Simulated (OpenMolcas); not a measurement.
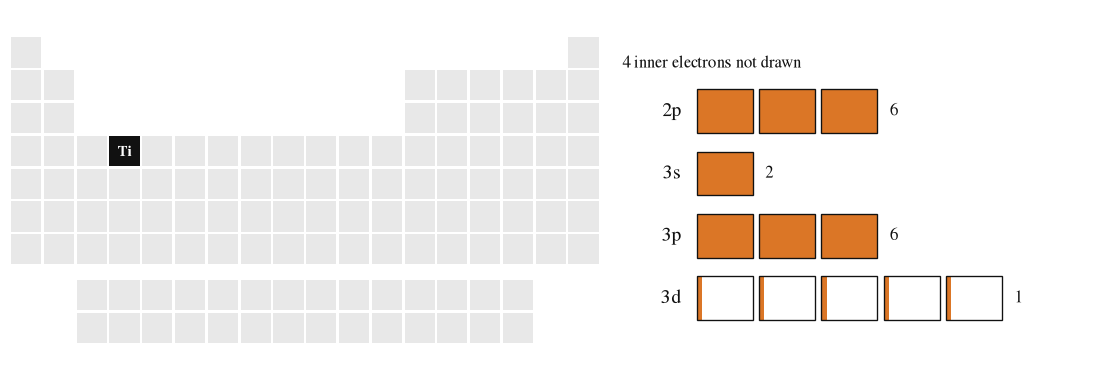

Left, the place of titanium in the periodic table; right, the outer shells of the leading configuration of the lowest level: a box for each of the 2l + 1 orbitals, shaded by the share of the shell that is filled, with the electron count at the right.

# Run report: Ti³⁺, multiconfigurational calculation

System: Ti³⁺, among 2 point charges of −1 e at 2.3 Å, linear (D∞h), whose field is part of the energies.
Method: state-averaged CASSCF, active space 1 electron in the shell 3d, basis ANO-RCC-VDZP, DKH2 scalar Hamiltonian, spin-orbit coupling by RASSI with atomic mean-field integrals (OpenMolcas).

Input file:
```
&GATEWAY
Coord
1

Ti 0.0 0.0 0.0
Basis=ANO-RCC-VDZP
Group=XYZ
NoMove
AngMom=0.0 0.0 0.0
AMFI
XField
1 Angstrom 0
0.000000 0.000000 2.300000 -1.000000
&SEWARD
&RASSCF
FileOrb=start.orb
Symmetry=1
Spin=2
nActEl=1 0 0
Inactive=3 6
Ras2=5 0
CIRoot=5 5 1
SDav=5
CIMx=300
Iter=120 100
PrWF=0.3
OrbListing=Nothing
MaxOrb=0
>>> COPY $Project.JobIph JOB001
&RASSI
NrOfJobIphs=1 5
1 2 3 4 5
IphNames
JOB001
EJob
SpinOrbit
DIPRint=1.0
SOCoupling=1000.0
Subsets=2
Property=9
'ANGMOM' 1 'ANGMOM' 2 'ANGMOM' 3 'MLTPL  1' 1 'MLTPL  1' 2 'MLTPL  1' 3
'AMFI' 1 'AMFI' 2 'AMFI' 3
SOProperty=3
'ANGMOM' 1 'ANGMOM' 2 'ANGMOM' 3
```

The file start.orb holds starting orbitals from an earlier step. A driver script formed the levels outside the program, from RASSI's spin-orbit matrix and the active-space energies, averaged over the components of each term or state.

Command:
```bash
OMP_NUM_THREADS=1 MOLCAS_MEM=1689 MOLCAS_PROJECT=a pymolcas a.inp > a.log  # once for each step of the input, in one work folder
```

Output (extracts):
```
--- SEWARD ---
Basis set label: TI.ANO-RCC...5S4P2D1F.

      Electronic valence basis set:
      ------------------
      Associated Effective Charge  22.000000 au
      Associated Actual Charge     22.000000 au
      Nuclear Model: Point charge

      Shell  nPrim  nBasis  Cartesian Spherical Contaminant
         s      21       5        X
         p      15       4        X
         d      10       2                 X
         f       6       1                 X
                  Relativistic Douglas-Kroll-Hess integrals:
                    - DKH order of Hamiltonian: 2
                    - DKH order of Properties : 0
                  Atomic mean-field integrals
--- RASSCF ---
Wave function specifications:
      -----------------------------

      Number of closed shell electrons          18
      Number of electrons in active shells       1
      Max number of holes in RAS1 space          0
      Max nr of electrons in RAS3 space          0
      Number of inactive orbitals                9
      Number of active orbitals                  5
      Number of secondary orbitals              20
      Spin quantum number                      0.5
      State symmetry                             1
Orbital specifications:
      -----------------------

      Symmetry species                           1   2
                                                ag  au
      Frozen orbitals                            0   0
      Inactive orbitals                          3   6
      Active orbitals                            5   0
      RAS1 orbitals                              0   0
      RAS2 orbitals                              5   0
      RAS3 orbitals                              0   0
      Secondary orbitals                         7  13
      Deleted orbitals                           0   0
      Number of basis functions                 15  19
      Number of CSFs                             5
      Number of root(s) required                 5
      Iter CI   SX   CI       RASSCF       Energy    max ROT     max BLB   max BLB  Level Ln srch  Step   QN
          iter iter root      energy       change     param      element    value   shift minimum  type update
 Nr of preliminary CI iterations:   1
        1   1    7    0  -852.37692633    0.00E+00   2.21E-01*   6  12 2 -2.47E-01*  0.24   0.00    SX    NO
        2   1    6    0  -852.46032824   -8.34E-02*  1.45E-02    5  11 2  6.61E-02*  0.35   0.00    SX    NO
        3   1    5    0  -852.46213921   -1.81E-03* -5.94E-03    3  12 2  4.73E-03*  0.33   0.00    SX    NO
        4   1    5    0  -852.46218602   -4.68E-05*  8.15E-04    5  11 2  1.78E-03*  0.34   0.00    SX    NO
        5   1    5    0  -852.46218747   -1.45E-06* -2.11E-04    6   9 2  1.89E-04*  0.34   1.14    QN   YES
        6   1    4    0  -852.46218753   -5.73E-08*  2.35E-05    6  12 2 -2.49E-05   0.34   1.00    QN   YES
        7   1    3    0  -852.46218753   -4.00E-10   7.52E-06    6  12 2 -7.95E-06   0.34   1.33    QN   YES
      Convergence after  7 iterations
        8   1    3    0  -852.46218753   -3.02E-11   7.52E-06    3   9 1  1.52E-07   0.34   1.33    QN   YES
      Natural orbitals and occupation numbers for root  1
      sym 1:   0.000000   0.000000   0.000000   0.000000   1.000000
      Natural orbitals and occupation numbers for root  2
      sym 1:   1.000000  -0.000000   0.000000   0.000000   0.000000
      Natural orbitals and occupation numbers for root  3
      sym 1:   0.000000   0.000000   0.000000   1.000000  -0.000000
::    RASSCF root number  1 Total energy:   -852.47385497
::    RASSCF root number  2 Total energy:   -852.47385497
::    RASSCF root number  3 Total energy:   -852.45746119
::    RASSCF root number  4 Total energy:   -852.45746119
::    RASSCF root number  5 Total energy:   -852.44830532
--- RASSI ---
SPIN-FREE ENERGIES:
  (Shifted by EMIN (a.u.) =       -852.4738549708)

 SF State       Relative EMIN(au)   Rel lowest level(eV)    D:o, cm**(-1)      L_eff

     1             0.0000000000        0.0000000000              0.0000         2.0
     2             0.0000000000        0.0000000000              0.0000         2.0
     3             0.0163937836        0.4460975766           3598.0196         2.0
     4             0.0163937836        0.4460975766           3598.0196         2.0
     5             0.0255496520        0.6952414489           5607.5005         2.0
     Dipole printing threshold changed to   1.00000000E+00
Eigenvalues of complex Hamiltonian:
   -----------------------------------
  (Shifted by EMIN (a.u.) =       -852.4738549708)

 SO State       Relative EMIN(au)   Rel lowest level(eV)    D:o, cm**(-1)     J-value

     1            -0.0007098556        0.0000000000              0.0000         1.1
     2            -0.0007098556        0.0000000000              0.0000         1.1
     3             0.0006826454        0.0378918832            305.6186         1.2
     4             0.0006826454        0.0378918832            305.6186         1.2
     5             0.0159694964        0.4538682914           3660.6946         1.8
     6             0.0159694964        0.4538682914           3660.6946         1.8
     7             0.0167688015        0.4756184899           3836.1218         1.9
     8             0.0167688015        0.4756184899           3836.1218         1.9
     9             0.0256261315        0.7166387173           5780.0811         2.2
    10             0.0256261315        0.7166387173           5780.0811         2.2
Weights of the five most important spin-orbit-free states for each spin-orbit state.

 SO State  Total energy (au)           Spin-free states, spin, and weights
 -------------------------------------------------------------------------------------------------------
    1        -0.000710       2 0.5  0.4992    1 0.5  0.4992    4 0.5  0.0008    3 0.5  0.0008    5 0.5  0.0000
    2        -0.000710       2 0.5  0.4992    1 0.5  0.4992    4 0.5  0.0008    3 0.5  0.0008    5 0.5  0.0000
    3         0.000683       2 0.5  0.5000    1 0.5  0.5000    5 0.5  0.0000    4 0.5  0.0000    3 0.5  0.0000
    4         0.000683       2 0.5  0.5000    1 0.5  0.5000    5 0.5  0.0000    4 0.5  0.0000    3 0.5  0.0000
    5         0.015969       3 0.5  0.4960    4 0.5  0.4960    5 0.5  0.0079    2 0.5  0.0000    1 0.5  0.0000
    6         0.015969       3 0.5  0.4960    4 0.5  0.4960    5 0.5  0.0079    2 0.5  0.0000    1 0.5  0.0000
    7         0.016769       4 0.5  0.4992    3 0.5  0.4992    2 0.5  0.0008    1 0.5  0.0008    5 0.5  0.0000
    8         0.016769       4 0.5  0.4992    3 0.5  0.4992    2 0.5  0.0008    1 0.5  0.0008    5 0.5  0.0000
    9         0.025626       5 0.5  0.9921    3 0.5  0.0040    4 0.5  0.0040    2 0.5  0.0000    1 0.5  0.0000
   10         0.025626       5 0.5  0.9921    3 0.5  0.0040    4 0.5  0.0040    2 0.5  0.0000    1 0.5  0.0000
 -------------------------------------------------------------------------------------------------------
```

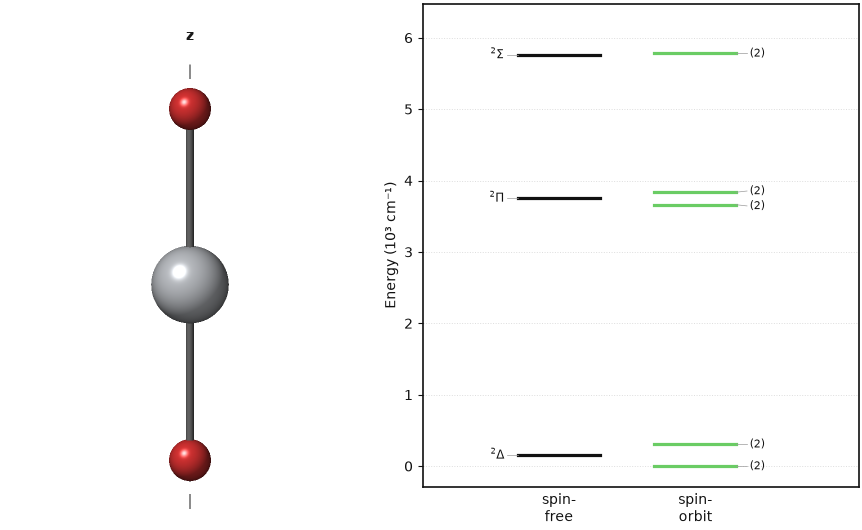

Ti³⁺ (3d) among 2 point charges of −1 e at 2.3 Å, arranged as: linear (D∞h), with its levels. Labels give the representation in O, Td, D4 or D3 as the site allows (double group for half-integer spin) where it could be assigned and, in brackets, the degeneracy; spin-free states, where drawn, share the zero of the spin-orbit levels. The ground level is a Kramers doublet, 100 % from states of spin multiplicity 2. Its principal g values are 0.00, 0.00 and 2.00, easy-axis. The next level lies at 306 cm⁻¹. The lowest spin-free state is ²Δ, from the free-ion D term; of the same spin there follow at 3,600 cm⁻¹ (²Π) and 5,610 cm⁻¹ (²Σ) above it.

Results in brief:

```
                                 quantity                                                                 value
                                  outcome                                                             converged
      energy of the lowest spin-free term                                                    −852.47385 hartree
    energy of the lowest spin-orbit level                                                    −852.47456 hartree
largest spread among components of a term                                                              0.0 cm⁻¹
                                 hardware  1 thread of Arm Neoverse V1, 24 GiB of memory available, shared host
                                wall time                                                                 1.5 s
```

Remarks:

To bear in mind: point charges lack covalency, field too small at true ligand charges.
